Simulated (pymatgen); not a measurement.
# AuSb₂ in two crystal structures

AuSb₂ is shown here in two structures: cubic Fm3̄m with a = 6.656 Å, and cubic Pa3̄ with a = 6.658 Å. Both X-ray powder patterns were calculated from the crystal structure from 2° to 17° for X-rays of 0.4959 Å (kinematic theory, neutral, spherical atoms, B factors of 1.1 to 1.2 Å²). Lines under 1 % of the strongest are left out.

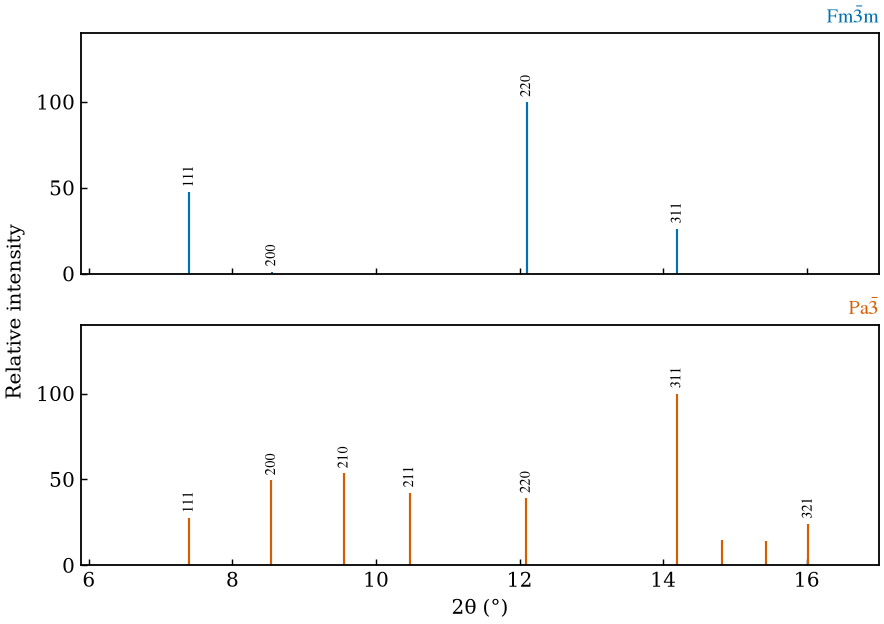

A line at 9.55° (53 %) points to Pa3̄: Fm3̄m has none within 0.6° of it. Both take about 24.6 Å³ an atom, so the density would hardly tell them apart. The simulation doesn't tell which of the two is stable.

Run times and hardware (pymatgen, X-ray powder pattern, Sb2Au): 2 runs, 1.4 to 1.8 s each, on 1 thread of Arm Neoverse V1, shared host.
